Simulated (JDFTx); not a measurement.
# CoIr: geometry relaxation (part 1 of 3)

System: CoIr (P-6m2, 2 atoms in the cell).
Method: Kohn-Sham DFT of a periodic cell, PBE, PseudoDojo-SR-PBE-0.5-standard, spin-polarised (JDFTx 1.7.0 (patched build)).

The structure derives from a Materials Project entry.

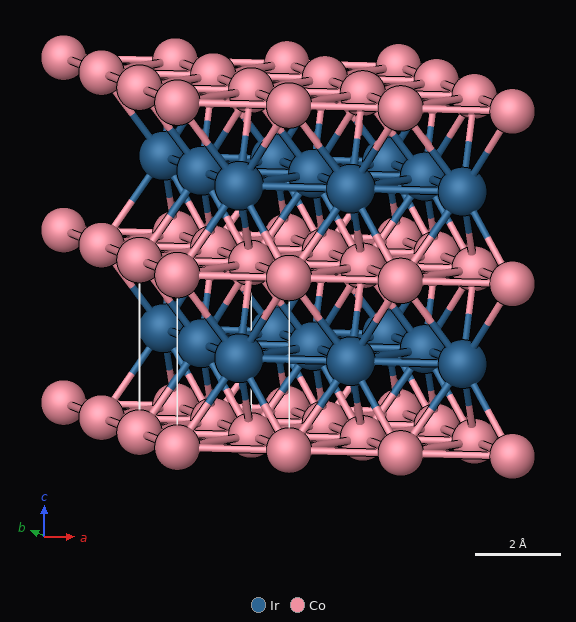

The input geometry (ball-and-stick view of the cell of the calculation, repeated 3 × 3 × 2, seen slightly off an axis). An atom can appear more than once, as a periodic image.

**Input file**
```
lattice \
    5.0543367775    -2.5271683889     0.0000000000 \
    0.0000000000     4.3771840487     0.0000000000 \
    0.0000000000     0.0000000000     7.7526411105
coords-type Lattice
ion Ir     0.6666666667     0.3333333333     0.5000000000 1
ion Co     0.0000000000     0.0000000000     0.0000000000 1

ion-species pseudo/Ir.upf
ion-species pseudo/Co.upf
elec-cutoff 48 384
elec-ex-corr gga-PBE
kpoint-folding 3 3 2
elec-smearing Fermi 0.0018374661
elec-n-bands 26
spintype z-spin
initial-magnetic-moments Ir 0.6 Co 2
elec-initial-magnetization 2.6 no
electronic-SCF nIterations 100 energyDiffThreshold 1e-09
electronic-minimize nIterations 30 energyDiffThreshold 1e-7
forces-output-coords Cartesian
lattice-minimize nIterations 40 energyDiffThreshold 1e-6

dump-name run.$VAR
dump End Ecomponents EigStats BandEigs Kpoints Forces Stress ElecDensity Dtot
```

Machine: 1 thread of Arm Neoverse V1, 24 GiB of memory available, shared host.

Launch command:
```bash
jdftx -c 1 -i CoIr.in -o CoIr.out
```

**Output**
```
*************** JDFTx 1.7.0 (patched build) ***************

Input parsed successfully to the following command list (including defaults):
[... the input with its defaults ...]

---------- Setting up symmetries ----------

Found 24 point-group symmetries of the bravais lattice
Found 12 space-group symmetries with basis
Applied RMS atom displacement 1.45906e-10 bohrs to make symmetries exact.

---------- Initializing the Grid ----------
R =
[      5.05434     -2.52717            0  ]
[            0      4.37718            0  ]
[            0            0      7.75264  ]
unit cell volume = 171.518
G =
[    1.24313    0.71772         -0  ]
[          0    1.43544          0  ]
[          0         -0   0.810457  ]
Minimum fftbox size, Smin = [  48  48  72  ]
Chosen fftbox size, S = [  48  48  72  ]

---------- Initializing tighter grid for wavefunction operations ----------
R =
[      5.05434     -2.52717            0  ]
[            0      4.37718            0  ]
[            0            0      7.75264  ]
unit cell volume = 171.518
G =
[    1.24313    0.71772         -0  ]
[          0    1.43544          0  ]
[          0         -0   0.810457  ]
Minimum fftbox size, Smin = [  32  32  52  ]
Chosen fftbox size, S = [  32  32  54  ]

---------- Exchange Correlation functional ----------
Initalized PBE GGA exchange.
Initalized PBE GGA correlation.

---------- Setting up pseudopotentials ----------
Width of ionic core gaussian charges (only for fluid interactions / plotting) set to 0

Reading pseudopotential file 'pseudo/Ir.upf':
  'Ir' pseudopotential, 'PBE' functional
  Generated using ONCVPSP code by D. R. Hamann
  17 valence electrons, 4 orbitals, 8 projectors, 1001 radial grid points, with lMax = 3
    5S    l: 0   occupation:  2.0   eigenvalue: -3.600919
    5P    l: 1   occupation:  6.0   eigenvalue: -2.010143
    5D    l: 2   occupation:  7.0   eigenvalue: -0.262668
    6S    l: 0   occupation:  2.0   eigenvalue: -0.232672
  Core radius for overlap checks: 2.19 bohrs.

Reading pseudopotential file 'pseudo/Co.upf':
  'Co' pseudopotential, 'PBE' functional
  Generated using ONCVPSP code by D. R. Hamann
  17 valence electrons, 4 orbitals, 6 projectors, 1001 radial grid points, with lMax = 2
    3S    l: 0   occupation:  2.0   eigenvalue: -3.763303
    3P    l: 1   occupation:  6.0   eigenvalue: -2.412101
    3D    l: 2   occupation:  7.0   eigenvalue: -0.301498
    4S    l: 0   occupation:  2.0   eigenvalue: -0.201022
  Core radius for overlap checks: 1.60 bohrs.

Initialized 2 species with 2 total atoms.

Folded 1 k-points by 3x3x2 to 18 k-points.

---------- Setting up k-points, bands, fillings ----------
Adding inversion symmetry to k-mesh for non-inversion-symmetric unit cell.
Reduced to 6 k-points under symmetry.
Computing the number of bands and number of electrons
Calculating initial fillings.
nElectrons:  34.000000   nBands: 26   nStates: 12

----- Setting up reduced wavefunction bases (one per k-point) -----
average nbasis = 2722.389 , ideal nbasis = 2724.360

---------- Setting up ewald sum ----------
Optimum gaussian width for ewald sums = 1.974731 bohr.
Real space sum over 1521 unit cells with max indices [  6  6  4  ]
Reciprocal space sum over 1815 terms with max indices [  5  5  7  ]

---------- Allocating electronic variables ----------
Initializing wave functions:  linear combination of atomic orbitals
Note: number of bands (26) exceeds available atomic orbitals (20)
Ir (M=0.6) pseudo-atom majority spin occupations:   s ( 1 0 )  p ( 3 )  d ( 4.8 )
Ir (M=0.6) pseudo-atom minority spin occupations:   s ( 1 0 )  p ( 3 )  d ( 4.2 )
Co (M=2) pseudo-atom majority spin occupations:   s ( 1 0.5 )  p ( 3 )  d ( 5 )
Co (M=2) pseudo-atom minority spin occupations:   s ( 1 0 )  p ( 3 )  d ( 3.5 )
	FillingsUpdate:  mu: +1.885114495  nElectrons: 34.000000  magneticMoment: [ Abs: 0.27083  Tot: +0.11269 ]
LCAOMinimize: Iter:   0  F: -234.5057796359525071  |grad|_K:  6.555e-02  alpha:  1.000e+00
	FillingsUpdate:  mu: +1.362725850  nElectrons: 34.000000  magneticMoment: [ Abs: 0.22506  Tot: +0.20724 ]
LCAOMinimize: Iter:   1  F: -246.4948589127769196  |grad|_K:  2.786e-02  alpha:  3.053e-01  linmin: -1.368e-01  cgtest:  4.440e-01
LCAOMinimize: Encountered beta<0, resetting CG.
[... 67 lines of inner loops ...]
LCAOMinimize: Iter:  26  F: -248.8989874392801767  |grad|_K:  1.313e-05  alpha:  9.708e-02  linmin: -2.171e-05  cgtest:  8.403e-03
	FillingsUpdate:  mu: +0.847344279  nElectrons: 34.000000  magneticMoment: [ Abs: 2.35505  Tot: +2.29385 ]
LCAOMinimize: Iter:  27  F: -248.8989876089854647  |grad|_K:  6.360e-06  alpha:  2.423e-01  linmin: -3.636e-04  cgtest: -3.865e-02
LCAOMinimize: Converged (|Delta F|<1.000000e-06 for 2 iters).

--------- Lattice Minimization ---------

-------- Electronic minimization -----------
Will mix electronic density at each iteration.
	FillingsUpdate:  mu: +0.847344279  nElectrons: 34.000000  magneticMoment: [ Abs: 2.35505  Tot: +2.29385 ]
	FillingsUpdate:  mu: +0.844224955  nElectrons: 34.000000  magneticMoment: [ Abs: 2.35505  Tot: +2.29385 ]
SCF: Cycle:  0   F: -248.941615037646244   dF: -4.263e-02   |Residual|: 1.230e-01   |deigs|: 5.418e-01
	FillingsUpdate:  mu: +0.824879688  nElectrons: 34.000000  magneticMoment: [ Abs: 2.42572  Tot: +2.28834 ]
SCF: Cycle:  1   F: -248.777856462253652   dF: +1.638e-01   |Residual|: 2.701e-01   |deigs|: 2.534e-02
	FillingsUpdate:  mu: +0.830520136  nElectrons: 34.000000  magneticMoment: [ Abs: 2.30480  Tot: +2.19984 ]
SCF: Cycle:  2   F: -248.887579868732644   dF: -1.097e-01   |Residual|: 1.736e-01   |deigs|: 1.883e-02
	FillingsUpdate:  mu: +0.828763366  nElectrons: 34.000000  magneticMoment: [ Abs: 2.36594  Tot: +2.22538 ]
SCF: Cycle:  3   F: -248.947779327868545   dF: -6.020e-02   |Residual|: 6.943e-02   |deigs|: 5.750e-03
	FillingsUpdate:  mu: +0.829161728  nElectrons: 34.000000  magneticMoment: [ Abs: 2.43692  Tot: +2.28083 ]
SCF: Cycle:  4   F: -248.944781267316415   dF: +2.998e-03   |Residual|: 7.392e-02   |deigs|: 6.689e-04
	FillingsUpdate:  mu: +0.828711421  nElectrons: 34.000000  magneticMoment: [ Abs: 2.53386  Tot: +2.36195 ]
SCF: Cycle:  5   F: -248.949387386162812   dF: -4.606e-03   |Residual|: 5.230e-02   |deigs|: 1.251e-03
	FillingsUpdate:  mu: +0.828050371  nElectrons: 34.000000  magneticMoment: [ Abs: 2.70571  Tot: +2.52176 ]
SCF: Cycle:  6   F: -248.954409993642457   dF: -5.023e-03   |Residual|: 7.247e-03   |deigs|: 2.509e-03
	FillingsUpdate:  mu: +0.828075862  nElectrons: 34.000000  magneticMoment: [ Abs: 2.67029  Tot: +2.49911 ]
SCF: Cycle:  7   F: -248.954371551859936   dF: +3.844e-05   |Residual|: 6.224e-03   |deigs|: 3.432e-04
	FillingsUpdate:  mu: +0.828020038  nElectrons: 34.000000  magneticMoment: [ Abs: 2.68572  Tot: +2.52221 ]
SCF: Cycle:  8   F: -248.954422183635842   dF: -5.063e-05   |Residual|: 2.680e-03   |deigs|: 3.498e-04
	FillingsUpdate:  mu: +0.827964563  nElectrons: 34.000000  magneticMoment: [ Abs: 2.69202  Tot: +2.52927 ]
SCF: Cycle:  9   F: -248.954429938415728   dF: -7.755e-06   |Residual|: 1.540e-03   |deigs|: 1.303e-04
	FillingsUpdate:  mu: +0.827942301  nElectrons: 34.000000  magneticMoment: [ Abs: 2.69506  Tot: +2.53371 ]
SCF: Cycle: 10   F: -248.954429469196242   dF: +4.692e-07   |Residual|: 1.473e-03   |deigs|: 7.987e-05
	FillingsUpdate:  mu: +0.827912582  nElectrons: 34.000000  magneticMoment: [ Abs: 2.70353  Tot: +2.54252 ]
SCF: Cycle: 11   F: -248.954430394558102   dF: -9.254e-07   |Residual|: 1.274e-03   |deigs|: 1.010e-04
	FillingsUpdate:  mu: +0.827748583  nElectrons: 34.000000  magneticMoment: [ Abs: 2.74668  Tot: +2.58646 ]
SCF: Cycle: 12   F: -248.954431647306592   dF: -1.253e-06   |Residual|: 6.346e-04   |deigs|: 4.930e-04
	FillingsUpdate:  mu: +0.827800959  nElectrons: 34.000000  magneticMoment: [ Abs: 2.72778  Tot: +2.56795 ]
SCF: Cycle: 13   F: -248.954431791569164   dF: -1.443e-07   |Residual|: 4.647e-04   |deigs|: 1.923e-04
	FillingsUpdate:  mu: +0.827782700  nElectrons: 34.000000  magneticMoment: [ Abs: 2.73318  Tot: +2.57335 ]
SCF: Cycle: 14   F: -248.954432190224196   dF: -3.987e-07   |Residual|: 9.052e-05   |deigs|: 5.764e-05
	FillingsUpdate:  mu: +0.827786421  nElectrons: 34.000000  magneticMoment: [ Abs: 2.73233  Tot: +2.57251 ]
SCF: Cycle: 15   F: -248.954432206452054   dF: -1.623e-08   |Residual|: 3.175e-05   |deigs|: 9.906e-06
	FillingsUpdate:  mu: +0.827788139  nElectrons: 34.000000  magneticMoment: [ Abs: 2.73195  Tot: +2.57219 ]
SCF: Cycle: 16   F: -248.954432211168495   dF: -4.716e-09   |Residual|: 3.469e-05   |deigs|: 2.032e-05
	FillingsUpdate:  mu: +0.827788531  nElectrons: 34.000000  magneticMoment: [ Abs: 2.73178  Tot: +2.57203 ]
SCF: Cycle: 17   F: -248.954432216000129   dF: -4.832e-09   |Residual|: 5.641e-06   |deigs|: 2.793e-05
	FillingsUpdate:  mu: +0.827788544  nElectrons: 34.000000  magneticMoment: [ Abs: 2.73180  Tot: +2.57205 ]
SCF: Cycle: 18   F: -248.954432216794146   dF: -7.940e-10   |Residual|: 3.210e-06   |deigs|: 9.350e-06
	FillingsUpdate:  mu: +0.827788448  nElectrons: 34.000000  magneticMoment: [ Abs: 2.73186  Tot: +2.57210 ]
SCF: Cycle: 19   F: -248.954432217228799   dF: -4.347e-10   |Residual|: 1.969e-06   |deigs|: 1.172e-05
SCF: Converged (|Delta E|<1.000000e-09 for 2 iters).

Setting wave functions to eigenvectors of Hamiltonian
# Lattice vectors:
R =
[      5.05434     -2.52717            0  ]
[            0      4.37718            0  ]
[            0            0      7.75264  ]
unit cell volume = 171.518

# Strain tensor in Cartesian coordinates:
[            0            0            0  ]
[            0            0            0  ]
[            0            0            0  ]

# Stress tensor in Cartesian coordinates [Eh/a0^3]:
[ -0.000902044  3.09118e-14            0  ]
[  3.09118e-14 -0.000902044            0  ]
[            0            0  2.87128e-05  ]

# Ionic positions in lattice coordinates:
ion Ir   0.666666666683333   0.333333333316667   0.500000000000000 1
ion Co   0.000000000016667  -0.000000000016667   0.000000000000000 1

# Forces in Cartesian coordinates:
force Ir   0.000000000000000  -0.000000000000000   0.000000000000000 1
force Co  -0.000000000000000  -0.000000000000000   0.000000000000000 1

# Energy components:
   Eewald =     -189.1734446809252290
       EH =       54.0553367453055102
     Eloc =     -170.2077276421614442
      Enl =      -12.9540663701975749
      Exc =      -49.9214419828391769
 Exc_core =       19.2101714435278552
       KE =      100.0384630406929460
-------------------------------------
     Etot =     -248.9527094465970549
       TS =        0.0017227706317310
-------------------------------------
        F =     -248.9544322172287991

LatticeMinimize: Iter:   0  F: -248.954432217228799  |grad|_K:  3.939e-02

#--- Lowdin population analysis ---
# oxidation-state Ir +0.008
# magnetic-moments Ir +1.024
# oxidation-state Co +0.360
# magnetic-moments Co +1.615

-------- Electronic minimization -----------
Will mix electronic density at each iteration.
	FillingsUpdate:  mu: +0.827788448  nElectrons: 34.000000  magneticMoment: [ Abs: 2.75887  Tot: +2.59754 ]
	FillingsUpdate:  mu: +0.817806387  nElectrons: 34.000000  magneticMoment: [ Abs: 2.73127  Tot: +2.57211 ]
SCF: Cycle:  0   F: -248.955465933884398   dF: +3.135e-04   |Residual|: 1.425e-02   |deigs|: 3.084e-05
	FillingsUpdate:  mu: +0.816499972  nElectrons: 34.000000  magneticMoment: [ Abs: 2.77371  Tot: +2.60334 ]
SCF: Cycle:  1   F: -248.937354827959922   dF: +1.811e-02   |Residual|: 9.775e-02   |deigs|: 3.408e-03
	FillingsUpdate:  mu: +0.817599599  nElectrons: 34.000000  magneticMoment: [ Abs: 2.73907  Tot: +2.57791 ]
SCF: Cycle:  2   F: -248.955864843544987   dF: -1.851e-02   |Residual|: 2.015e-03   |deigs|: 2.883e-03
	FillingsUpdate:  mu: +0.817678031  nElectrons: 34.000000  magneticMoment: [ Abs: 2.74458  Tot: +2.58174 ]
SCF: Cycle:  3   F: -248.955810073894298   dF: +5.477e-05   |Residual|: 6.339e-03   |deigs|: 2.358e-04
	FillingsUpdate:  mu: +0.817628152  nElectrons: 34.000000  magneticMoment: [ Abs: 2.75076  Tot: +2.58675 ]
SCF: Cycle:  4   F: -248.955847440105401   dF: -3.737e-05   |Residual|: 4.243e-03   |deigs|: 1.028e-04
	FillingsUpdate:  mu: +0.817577713  nElectrons: 34.000000  magneticMoment: [ Abs: 2.75843  Tot: +2.59464 ]
SCF: Cycle:  5   F: -248.955862403930070   dF: -1.496e-05   |Residual|: 2.632e-03   |deigs|: 1.085e-04
	FillingsUpdate:  mu: +0.817554242  nElectrons: 34.000000  magneticMoment: [ Abs: 2.76327  Tot: +2.59964 ]
SCF: Cycle:  6   F: -248.955869993018922   dF: -7.589e-06   |Residual|: 1.412e-03   |deigs|: 7.214e-05
	FillingsUpdate:  mu: +0.817528830  nElectrons: 34.000000  magneticMoment: [ Abs: 2.76870  Tot: +2.60561 ]
SCF: Cycle:  7   F: -248.955872500195397   dF: -2.507e-06   |Residual|: 2.386e-04   |deigs|: 7.752e-05
	FillingsUpdate:  mu: +0.817517460  nElectrons: 34.000000  magneticMoment: [ Abs: 2.77014  Tot: +2.60719 ]
SCF: Cycle:  8   F: -248.955872549796339   dF: -4.960e-08   |Residual|: 9.174e-05   |deigs|: 2.087e-05
	FillingsUpdate:  mu: +0.817516509  nElectrons: 34.000000  magneticMoment: [ Abs: 2.77037  Tot: +2.60743 ]
SCF: Cycle:  9   F: -248.955872562306553   dF: -1.251e-08   |Residual|: 6.096e-05   |deigs|: 2.738e-06
	FillingsUpdate:  mu: +0.817517465  nElectrons: 34.000000  magneticMoment: [ Abs: 2.77030  Tot: +2.60734 ]
SCF: Cycle: 10   F: -248.955872566680483   dF: -4.374e-09   |Residual|: 2.481e-05   |deigs|: 1.737e-06
	FillingsUpdate:  mu: +0.817517563  nElectrons: 34.000000  magneticMoment: [ Abs: 2.77042  Tot: +2.60744 ]
SCF: Cycle: 11   F: -248.955872568095600   dF: -1.415e-09   |Residual|: 5.683e-06   |deigs|: 1.353e-06
	FillingsUpdate:  mu: +0.817517617  nElectrons: 34.000000  magneticMoment: [ Abs: 2.77036  Tot: +2.60737 ]
SCF: Cycle: 12   F: -248.955872568407074   dF: -3.115e-10   |Residual|: 4.134e-06   |deigs|: 7.260e-07
	FillingsUpdate:  mu: +0.817517450  nElectrons: 34.000000  magneticMoment: [ Abs: 2.77040  Tot: +2.60740 ]
SCF: Cycle: 13   F: -248.955872568519908   dF: -1.128e-10   |Residual|: 2.425e-06   |deigs|: 1.705e-06
SCF: Converged (|Delta E|<1.000000e-09 for 2 iters).

Setting wave functions to eigenvectors of Hamiltonian
# Lattice vectors:
R =
[      5.07967     -2.53983            0  ]
[ -8.68076e-13      4.39912            0  ]
[            0            0       7.7514  ]
unit cell volume = 173.213

# Strain tensor in Cartesian coordinates:
[   0.00501184 -1.71684e-13            0  ]
[ -1.71749e-13   0.00501184            0  ]
[            0            0 -0.000159531  ]

# Stress tensor in Cartesian coordinates [Eh/a0^3]:
[ -0.000765986  2.65112e-14            0  ]
[  2.65111e-14 -0.000765986            0  ]
[            0            0  8.38655e-05  ]

# Ionic positions in lattice coordinates:
ion Ir   0.666666666683333   0.333333333316667   0.500000000000000 1
ion Co   0.000000000016667  -0.000000000016667   0.000000000000000 1

# Forces in Cartesian coordinates:
force Ir  -0.000000000000000  -0.000000000000000   0.000000000000000 1
force Co  -0.000000000000000   0.000000000000000   0.000000000000000 1
```
